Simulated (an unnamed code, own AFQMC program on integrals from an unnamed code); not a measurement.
# ZrHCl₂O (quartet): AFQMC on the coupled-cluster ladder as a fragment species, def2-TZVP

How near does AFQMC come to the top of the ladder for ZrHCl₂O (quartet)?

The runs use the unnamed code, Gaussian basis, and an in-house AFQMC program on its integrals; all values are calculated; def2-TZVP, frozen cores.

Plan: PBE (unrestricted); CCSD(T) on UHF; CCSD(T) on UHF; r2SCAN (unrestricted); PBE0 (unrestricted); CCSD(T) on UHF; B3LYP (unrestricted); wB97M-V (unrestricted); B2PLYP (unrestricted); Phaseless AFQMC, CISD trial on UHF.

10 further runs of the same task are left out: 1 that didn't finish, 9 set aside as unsound or not needed.

## (1) What is computed

The geometry is a PBE0/def2-SVP stationary point (not a proven minimum). No spin-orbit coupling is included. Elements past krypton take def2 core potentials.

5 atoms, charge 0, spin multiplicity 4.

Atoms are counted from 1 here; the program's logs count them from 0.

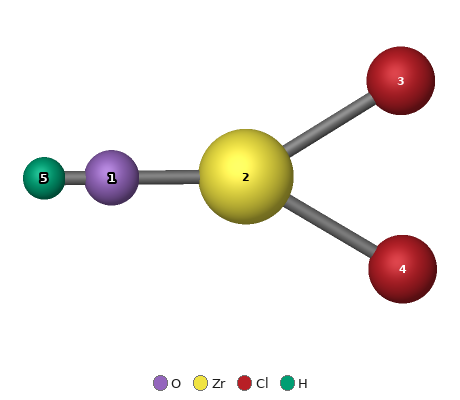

The geometry (oxygen purple, zirconium yellow, chlorine red, hydrogen teal); atoms are numbered from 1 in the order of the file.

## (2) PBE (unrestricted)

Contents of in.yaml:

```yaml
crystal:
  periodic: [false, false, false]
  atoms:
    - {symbol: O, position_ang: [-0.254903, 0.794978, 1.551027]}
    - {symbol: Zr, position_ang: [0.044607, -0.504502, 0.183973]}
    - {symbol: Cl, position_ang: [1.653529, -2.148600, -0.993242]}
    - {symbol: Cl, position_ang: [-0.863396, -1.876770, -1.808905]}
    - {symbol: H, position_ang: [-0.403837, 1.446894, 2.236047]}
basis:
  gaussian: {orbitals: def2-TZVP}
magnetization: {spin_polarized: true, initial_magnetization: 3}
hamiltonian: {xc: {name: PBE}}
output: {orbitals: {seedname: orbitals}}
```

The run is started by

```console
dft run in.yaml --threads 2 --pin off --events-out ev --progress --plain --max-ram 16640MiB --backend cpu
```

Log:

```text
Functional definition: PBE
  name "PBE"
  cite "Perdew, Burke & Ernzerhof, Phys. Rev. Lett. 77, 3865 (1996) doi:10.1103/PhysRevLett.77.3865"
  parent pbe
  parameter kappa = 0.804
  parameter beta = 0.06672455060314922
  exchange = pbe_x(kappa = kappa, mu = beta*pi^2/3)
  correlation = pbe_c(beta = beta)
1028 factors; their error is unknown
mean field evaluation 1: about -28371.5969 eV, gradient 4.9e1 eV
mean field evaluation 2: about -28253.8772 eV, gradient 1.3e2 eV
mean field evaluation 4: about -28379.1620 eV, gradient 1.3e1 eV
mean field evaluation 8: about -28380.0365 eV, gradient 1.3e-1 eV
mean field evaluation 16: about -28380.0305 eV, gradient 2.8e-3 eV
mean field evaluation 32: about -28380.0305 eV, gradient 3.4e-5 eV
mean field evaluation 64: about -28380.0298 eV, gradient 5.0e-2 eV
mean field evaluation 96: about -28379.9928 eV, gradient 3.8e-5 eV
mean field -28380.03046511 eV, -1042.9468829171 hartree, gradient 6.2e-6 eV, S^2 3.754876; 8 other end points of the search recorded, 0 dependent functions left out
reference -28380.03052801 eV, -1042.9468852287 hartree; 29, 26 occupied and 122, 125 virtual orbitals, 1028 factors
Total energy: -28380.03052801 eV, -1042.9468852287 hartree
```

Wall time 19 s (2 threads of AMD EPYC 7R13 (Zen 3), shared host); peak memory 6.7 GiB.

From the report: ⟨S²⟩ of the determinant 3.755 (pure quartet: 3.75).

## (3) CCSD(T) on UHF

Edit in.yaml of step 2 so:

```diff
@@ -11,3 +11,2 @@
 magnetization: {spin_polarized: true, initial_magnetization: 3}
-hamiltonian: {xc: {name: PBE}}
-output: {orbitals: {seedname: orbitals}}
+correlation: {method: ccsd_t, electrons: outside_noble_gas, hamiltonian_folder: ham}
```

The run is started by

```console
dft run in.yaml --threads 2 --pin off --events-out ev --progress --plain --max-ram 49920MiB --backend cuda --devices 0, --max-vram 37GiB
```

Log:

```text
Functional definition: HF
  name "HF"
  cite "Fock, Z. Phys. 61, 126 (1930) doi:10.1007/BF01340294"
  parent pbe
  exchange = exact_x
  correlation = 0
1039 factors; integrals over basis functions are off by at most 1.3e-3 eV
mean field evaluation 1: about -28325.6461 eV, gradient 3.1e1 eV
mean field evaluation 2: about -28325.6715 eV, gradient 3.1e1 eV
mean field evaluation 4: about -28329.8758 eV, gradient 3.1e0 eV
mean field evaluation 8: about -28330.0693 eV, gradient 2.7e-1 eV
mean field evaluation 16: about -28330.0713 eV, gradient 5.2e-3 eV
mean field evaluation 32: about -28330.1359 eV, gradient 2.0e-6 eV
mean field evaluation 64: about -28330.0713 eV, gradient 5.1e-6 eV
mean field evaluation 96: about -28330.1284 eV, gradient 2.6e-1 eV
mean field evaluation 128: about -28330.1237 eV, gradient 1.9e-1 eV
mean field evaluation 160: about -28330.0713 eV, gradient 2.0e-3 eV
mean field evaluation 192: about -28328.2376 eV, gradient 7.1e0 eV
mean field evaluation 224: about -28327.8585 eV, gradient 4.5e0 eV
mean field evaluation 256: about -28328.6295 eV, gradient 1.5e0 eV
mean field evaluation 288: about -28328.4679 eV, gradient 8.7e-2 eV
mean field evaluation 320: about -28327.5546 eV, gradient 9.7e-3 eV
mean field evaluation 352: about -28327.1870 eV, gradient 3.3e-1 eV
mean field evaluation 384: about -28327.6004 eV, gradient 5.5e-1 eV
mean field evaluation 416: about -28327.5245 eV, gradient 1.5e-1 eV
mean field evaluation 448: about -28329.1569 eV, gradient 2.7e0 eV
mean field evaluation 480: about -28328.6324 eV, gradient 1.7e-1 eV
mean field evaluation 512: about -28328.5561 eV, gradient 3.6e-1 eV
mean field evaluation 544: about -28328.3592 eV, gradient 5.9e-2 eV
mean field evaluation 576: about -28327.5831 eV, gradient 1.1e0 eV
mean field evaluation 608: about -28328.3433 eV, gradient 1.0e-2 eV
mean field evaluation 640: about -28327.3400 eV, gradient 3.3e0 eV
mean field evaluation 672: about -28327.3957 eV, gradient 5.0e-2 eV
mean field -28330.13590729 eV, -1041.1132917370 hartree, gradient 2.8e-6 eV, S^2 3.781583; 22 other end points of the search recorded, 0 dependent functions left out
determinant -28330.13590729 eV, -1041.1132917370 hartree, with singles and doubles -28349.55533986 eV, -1041.8269427209 hartree
determinant -28330.07125984 eV, -1041.1109159871 hartree, with singles and doubles -28349.51233850 eV, -1041.8253624501 hartree
determinant -28329.22565240 eV, -1041.0798404869 hartree, with singles and doubles -28348.62853621 eV, -1041.7928833153 hartree
determinant -28328.65354946 eV, -1041.0588160915 hartree, with singles and doubles -28347.98691681 eV, -1041.7693042372 hartree
determinant -28328.55859021 eV, -1041.0553264037 hartree, with singles and doubles -28347.87140842 eV, -1041.7650593821 hartree
determinant -28328.46810483 eV, -1041.0520011273 hartree, with singles and doubles -28348.07253654 eV, -1041.7724507043 hartree
determinant -28328.35907619 eV, -1041.0479943984 hartree, with singles and doubles -28347.89178919 eV, -1041.7658083614 hartree
determinant -28328.34310081 eV, -1041.0474073140 hartree, with singles and doubles -28347.96358462 eV, -1041.7684467948 hartree
determinant -28327.55465345 eV, -1041.0184324083 hartree, with singles and doubles -28347.26080657 eV, -1041.7426201779 hartree
determinant -28327.52457614 eV, -1041.0173270875 hartree, with singles and doubles -28347.09989323 eV, -1041.7367067217 hartree
determinant -28327.18943291 eV, -1041.0050108009 hartree, with singles and doubles -28346.99498556 eV, -1041.7328514360 hartree
determinant -28326.76251968 eV, -1040.9893220289 hartree, with singles and doubles -28346.43586250 eV, -1041.7123040427 hartree
determinant -28330.13590729 eV, -1041.1132917370 hartree, with singles and doubles -28349.51983932 eV, -1041.8256381002 hartree
determinant -28330.07125984 eV, -1041.1109159871 hartree, with singles and doubles -28349.47677224 eV, -1041.8240554145 hartree
15 core orbitals not correlated: weight in the atoms' cores, before any rotation towards them, 0.916 or more for the frozen orbitals, at most 0.071 for the correlated occupied ones
reference -28330.13590729 eV, -1041.1132917370 hartree; 14, 11 occupied and 122, 125 virtual orbitals, 1039 factors
second order -18.36561316 eV of doubles, -0.00000000 eV of singles
cycle   1  -19.38393142 eV  change    6.1e-7 eV  update   3.2e-6
perturbative correction -0.83630085 eV, -0.0307334894 hartree
Total energy: -28350.35613956 eV, -1041.8563715673 hartree
```

Run time: 23 s. Hardware: 1 × NVIDIA H100 80GB HBM3 with 2 threads of AMD EPYC 7R13 (Zen 3), shared host; peak host memory 6.7 GiB.

From the report: ⟨S²⟩ of the determinant 3.782 (pure quartet: 3.75); correlation -20.2202 eV; T1 0.016; largest double amplitude 0.04.

This run also writes the integrals to the folder ham.

## (4) CCSD(T) on UHF

Edit in.yaml of step 3 so:

```diff
@@ -9,4 +9,4 @@
 basis:
-  gaussian: {orbitals: def2-TZVP}
+  gaussian: {orbitals: def2-TZVPP}
 magnetization: {spin_polarized: true, initial_magnetization: 3}
-correlation: {method: ccsd_t, electrons: outside_noble_gas, hamiltonian_folder: ham}
+correlation: {method: ccsd_t, electrons: outside_noble_gas}
```

Same command.

Log:

```text
Functional definition: HF
  name "HF"
  cite "Fock, Z. Phys. 61, 126 (1930) doi:10.1007/BF01340294"
  parent pbe
  exchange = exact_x
  correlation = 0
1162 factors; integrals over basis functions are off by at most 7.8e-4 eV
mean field evaluation 1: about -28325.7756 eV, gradient 3.1e1 eV
mean field evaluation 2: about -28325.8035 eV, gradient 3.1e1 eV
mean field evaluation 4: about -28330.0316 eV, gradient 3.2e0 eV
mean field evaluation 8: about -28330.2258 eV, gradient 3.3e-1 eV
mean field evaluation 16: about -28330.2281 eV, gradient 5.0e-3 eV
mean field evaluation 32: about -28330.2903 eV, gradient 5.3e-2 eV
mean field evaluation 64: about -28330.2281 eV, gradient 1.8e-4 eV
mean field evaluation 96: about -28330.2911 eV, gradient 1.4e-1 eV
mean field evaluation 128: about -28330.2281 eV, gradient 1.3e-3 eV
mean field evaluation 160: about -28330.2281 eV, gradient 2.6e-2 eV
mean field evaluation 192: about -28329.3944 eV, gradient 3.9e-1 eV
mean field evaluation 224: about -28328.4986 eV, gradient 2.9e-3 eV
mean field evaluation 256: about -28328.8092 eV, gradient 2.9e-4 eV
mean field evaluation 288: about -28328.7102 eV, gradient 4.4e-3 eV
mean field evaluation 320: about -28327.7147 eV, gradient 9.7e-3 eV
mean field evaluation 352: about -28327.3410 eV, gradient 7.7e-2 eV
mean field evaluation 384: about -28327.6667 eV, gradient 7.4e-2 eV
mean field evaluation 416: about -28330.2878 eV, gradient 1.3e-1 eV
mean field evaluation 448: about -28329.3671 eV, gradient 7.9e-3 eV
mean field evaluation 480: about -28328.8090 eV, gradient 7.2e-2 eV
mean field evaluation 512: about -28328.5986 eV, gradient 3.1e-1 eV
mean field evaluation 544: about -28328.6238 eV, gradient 5.8e-3 eV
mean field evaluation 576: about -28328.5022 eV, gradient 2.8e-1 eV
mean field evaluation 608: about -28326.9073 eV, gradient 9.4e-4 eV
mean field -28330.29148216 eV, -1041.1190090082 hartree, gradient 2.4e-6 eV, S^2 3.782066; 21 other end points of the search recorded, 0 dependent functions left out
determinant -28330.29148216 eV, -1041.1190090082 hartree, with singles and doubles -28350.15111489 eV, -1041.8488370495 hartree
determinant -28330.22807453 eV, -1041.1166788208 hartree, with singles and doubles -28350.11024128 eV, -1041.8473349721 hartree
determinant -28329.36709834 eV, -1041.0850385294 hartree, with singles and doubles -28349.25472503 eV, -1041.8158953299 hartree
determinant -28328.80915366 eV, -1041.0645344407 hartree, with singles and doubles -28348.59928594 eV, -1041.7918083877 hartree
determinant -28328.71019611 eV, -1041.0608978176 hartree, with singles and doubles -28348.48660037 eV, -1041.7876672694 hartree
determinant -28328.62385744 eV, -1041.0577249299 hartree, with singles and doubles -28348.66812313 eV, -1041.7943381074 hartree
determinant -28328.51042023 eV, -1041.0535561893 hartree, with singles and doubles -28348.50367434 eV, -1041.7882947261 hartree
determinant -28328.49856668 eV, -1041.0531205795 hartree, with singles and doubles -28348.55999604 eV, -1041.7903645105 hartree
determinant -28327.71473976 eV, -1041.0243154714 hartree, with singles and doubles -28347.85807481 eV, -1041.7645693811 hartree
determinant -28327.66625802 eV, -1041.0225338004 hartree, with singles and doubles -28347.72677151 eV, -1041.7597440737 hartree
determinant -28327.34184902 eV, -1041.0106119896 hartree, with singles and doubles -28347.59435424 eV, -1041.7548778287 hartree
determinant -28330.29148216 eV, -1041.1190090082 hartree, with singles and doubles -28350.10201214 eV, -1041.8470325569 hartree
determinant -28330.22807453 eV, -1041.1166788208 hartree, with singles and doubles -28350.06233075 eV, -1041.8455742928 hartree
15 core orbitals not correlated: weight in the atoms' cores, before any rotation towards them, 0.915 or more for the frozen orbitals, at most 0.072 for the correlated occupied ones
reference -28330.29148216 eV, -1041.1190090082 hartree; 14, 11 occupied and 156, 159 virtual orbitals, 1162 factors
second order -18.83493145 eV of doubles, -0.00000000 eV of singles
cycle   1  -19.81052834 eV  change    1.6e-6 eV  update   3.7e-6
perturbative correction -0.88349363 eV, -0.0324677921 hartree
Total energy: -28350.98550413 eV, -1041.8795002887 hartree
```

Run time: 24 s. Hardware: 1 × NVIDIA H100 80GB HBM3 with 2 threads of AMD EPYC 7R13 (Zen 3), shared host; peak host memory 6.7 GiB.

From the report: ⟨S²⟩ of the determinant 3.782 (pure quartet: 3.75); correlation -20.6940 eV; T1 0.016; largest double amplitude 0.04.

## (5) r2SCAN (unrestricted)

Edit in.yaml of step 4 so:

```diff
@@ -9,4 +9,4 @@
 basis:
-  gaussian: {orbitals: def2-TZVPP}
+  gaussian: {orbitals: def2-TZVP}
 magnetization: {spin_polarized: true, initial_magnetization: 3}
-correlation: {method: ccsd_t, electrons: outside_noble_gas}
+hamiltonian: {xc: {name: r2SCAN}}
```

The run is started by

```console
dft run in.yaml --threads 2 --pin off --events-out ev --progress --plain --max-ram 16640MiB --backend cpu
```

Log:

```text
Functional definition: r2SCAN
  name "r2SCAN"
  cite "Furness, Kaplan, Ning, Perdew & Sun, J. Phys. Chem. Lett. 11, 8208 (2020) doi:10.1021/acs.jpclett.0c02405"
  cite "Furness, Kaplan, Ning, Perdew & Sun, J. Phys. Chem. Lett. 11, 9248 (2020) doi:10.1021/acs.jpclett.0c03077"
  parent r2scan
  parameter k0 = 0.174
  parameter k1 = 0.065
  parameter a1 = 4.9479
  exchange = r2scan_x(k0 = k0, k1 = k1, a1 = a1)
  correlation = r2scan_c
1028 factors; their error is unknown
mean field evaluation 1: about -28382.8295 eV, gradient 4.6e1 eV
mean field evaluation 2: about -28295.8506 eV, gradient 1.3e2 eV
mean field evaluation 4: about -28389.7114 eV, gradient 8.5e0 eV
mean field evaluation 8: about -28390.0882 eV, gradient 9.7e-2 eV
mean field evaluation 16: about -28390.0831 eV, gradient 1.9e-2 eV
mean field evaluation 32: about -28390.1417 eV, gradient 8.1e-3 eV
mean field evaluation 64: about -28390.0907 eV, gradient 2.3e0 eV
mean field -28390.14191718 eV, -1043.3184719271 hartree, gradient 2.2e-6 eV, S^2 3.758930; 5 other end points of the search recorded, 0 dependent functions left out
reference -28390.14194514 eV, -1043.3184729543 hartree; 29, 26 occupied and 122, 125 virtual orbitals, 1028 factors
Total energy: -28390.14194514 eV, -1043.3184729543 hartree
```

Wall time 53 s (2 threads of AMD EPYC 7R13 (Zen 3), shared host); peak memory 6.7 GiB.

From the report: ⟨S²⟩ of the determinant 3.759 (pure quartet: 3.75).

## (6) PBE0 (unrestricted)

Edit in.yaml of step 5 so:

```diff
@@ -11,2 +11,3 @@
 magnetization: {spin_polarized: true, initial_magnetization: 3}
-hamiltonian: {xc: {name: r2SCAN}}
+hamiltonian: {xc: {name: PBE0}}
+output: {orbitals: {seedname: orbitals}}
```

The command is unchanged.

Log:

```text
Functional definition: PBE0
  name "PBE0"
  cite "Adamo & Barone, J. Chem. Phys. 110, 6158 (1999) doi:10.1063/1.478522"
  cite "Perdew, Burke & Ernzerhof, Phys. Rev. Lett. 77, 3865 (1996) doi:10.1103/PhysRevLett.77.3865"
  parent pbe
  parameter a = 0.25
  parameter kappa = 0.804
  parameter beta = 0.06672455060314922
  exchange = (1 - a)*pbe_x(kappa = kappa, mu = beta*pi^2/3) + a*exact_x
  correlation = pbe_c(beta = beta)
1130 factors; their error is unknown
mean field evaluation 1: about -28375.1231 eV, gradient 4.2e1 eV
mean field evaluation 2: about -28321.6795 eV, gradient 1.1e2 eV
mean field evaluation 4: about -28380.9719 eV, gradient 5.0e0 eV
mean field evaluation 8: about -28381.0718 eV, gradient 1.1e-1 eV
mean field evaluation 16: about -28381.1719 eV, gradient 2.6e-3 eV
mean field evaluation 32: about -28381.2178 eV, gradient 4.3e-5 eV
mean field -28381.21780111 eV, -1042.9905167106 hartree, gradient 9.8e-6 eV, S^2 3.758217; 6 other end points of the search recorded, 0 dependent functions left out
reference -28381.21784811 eV, -1042.9905184376 hartree; 29, 26 occupied and 122, 125 virtual orbitals, 1130 factors
Total energy: -28381.21784811 eV, -1042.9905184376 hartree
```

It took 20 s on 2 threads of AMD EPYC 7R13 (Zen 3), shared host; peak memory 6.7 GiB.

From the report: ⟨S²⟩ of the determinant 3.758 (pure quartet: 3.75).

## (7) CCSD(T) on UHF

Edit in.yaml of step 6 so:

```diff
@@ -9,5 +9,4 @@
 basis:
-  gaussian: {orbitals: def2-TZVP}
+  gaussian: {orbitals: "def2-QZVPP.json"}
 magnetization: {spin_polarized: true, initial_magnetization: 3}
-hamiltonian: {xc: {name: PBE0}}
-output: {orbitals: {seedname: orbitals}}
+correlation: {method: ccsd_t, electrons: outside_noble_gas}
```

The run is started by

```console
dft run in.yaml --threads 2 --pin off --events-out ev --progress --plain --max-ram 49920MiB --backend cuda --devices 0, --max-vram 37GiB
```

Log:

```text
Functional definition: HF
  name "HF"
  cite "Fock, Z. Phys. 61, 126 (1930) doi:10.1007/BF01340294"
  parent pbe
  exchange = exact_x
  correlation = 0
1867 factors; integrals over basis functions are off by at most 5.2e-4 eV
mean field evaluation 1: about -28326.4740 eV, gradient 3.1e1 eV
mean field evaluation 2: about -28326.4869 eV, gradient 3.1e1 eV
mean field evaluation 4: about -28330.8761 eV, gradient 3.3e0 eV
mean field evaluation 8: about -28331.0815 eV, gradient 3.0e-1 eV
mean field evaluation 16: about -28331.0837 eV, gradient 4.1e-3 eV
mean field evaluation 32: about -28331.1455 eV, gradient 4.1e-5 eV
mean field evaluation 64: about -28331.0837 eV, gradient 5.1e-6 eV
mean field evaluation 96: about -28331.1372 eV, gradient 2.7e-1 eV
mean field evaluation 128: about -28331.0837 eV, gradient 2.8e-6 eV
mean field evaluation 160: about -28329.2591 eV, gradient 7.9e0 eV
mean field evaluation 192: about -28329.3600 eV, gradient 1.4e-2 eV
mean field evaluation 224: about -28329.4827 eV, gradient 1.2e-2 eV
mean field evaluation 256: about -28328.5741 eV, gradient 4.2e-1 eV
mean field evaluation 288: about -28327.1645 eV, gradient 2.0e0 eV
mean field evaluation 320: about -28328.1967 eV, gradient 8.2e-3 eV
mean field evaluation 352: about -28327.6982 eV, gradient 3.6e0 eV
mean field evaluation 384: about -28327.1670 eV, gradient 3.8e0 eV
mean field evaluation 416: about -28331.1393 eV, gradient 3.2e-1 eV
mean field evaluation 448: about -28330.2106 eV, gradient 3.6e-2 eV
mean field evaluation 480: about -28326.8685 eV, gradient 2.7e1 eV
mean field evaluation 512: about -28328.1809 eV, gradient 1.7e-1 eV
mean field -28331.14548430 eV, -1041.1503930080 hartree, gradient 1.3e-6 eV, S^2 3.783563; 19 other end points of the search recorded, 0 dependent functions left out
determinant -28331.14548430 eV, -1041.1503930080 hartree, with singles and doubles -28352.72533332 eV, -1041.9434378320 hartree
determinant -28331.08368875 eV, -1041.1481220634 hartree, with singles and doubles -28352.69059403 eV, -1041.9421611867 hartree
determinant -28330.21067655 eV, -1041.1160394566 hartree, with singles and doubles -28351.83877300 eV, -1041.9108573411 hartree
determinant -28329.67377658 eV, -1041.0963087466 hartree, with singles and doubles -28351.21444904 eV, -1041.8879138587 hartree
determinant -28329.48272828 eV, -1041.0892878513 hartree, with singles and doubles -28351.25207207 eV, -1041.8892964797 hartree
determinant -28329.36002236 eV, -1041.0847784919 hartree, with singles and doubles -28351.14805412 eV, -1041.8854738907 hartree
determinant -28328.57558522 eV, -1041.0559509588 hartree, with singles and doubles -28350.44556109 eV, -1041.8596577480 hartree
determinant -28328.51711392 eV, -1041.0538021781 hartree, with singles and doubles -28350.31865179 eV, -1041.8549939169 hartree
determinant -28328.19672949 eV, -1041.0420282672 hartree, with singles and doubles -28350.18309517 eV, -1041.8500123031 hartree
determinant -28331.14548430 eV, -1041.1503930080 hartree, with singles and doubles -28352.51703955 eV, -1041.9357831772 hartree
determinant -28331.08368875 eV, -1041.1481220634 hartree, with singles and doubles -28352.48023238 eV, -1041.9344305387 hartree
15 core orbitals not correlated: weight in the atoms' cores, before any rotation towards them, 0.914 or more for the frozen orbitals, at most 0.074 for the correlated occupied ones
reference -28331.14548430 eV, -1041.1503930080 hartree; 14, 11 occupied and 279, 282 virtual orbitals, 1867 factors
second order -20.54863153 eV of doubles, -0.00000000 eV of singles
cycle   1  -21.37155400 eV  change    1.3e-6 eV  update   4.0e-6
perturbative correction -1.03685548 eV, -0.0381037361 hartree
Total energy: -28353.55389378 eV, -1041.9738868673 hartree
```

It took 47 s on 1 × NVIDIA H100 80GB HBM3 with 2 threads of AMD EPYC 7R13 (Zen 3), shared host; peak host memory 6.7 GiB.

From the report: ⟨S²⟩ of the determinant 3.784 (pure quartet: 3.75); correlation -22.4084 eV; T1 0.016; largest double amplitude 0.03.

[end of part 1 of 2]
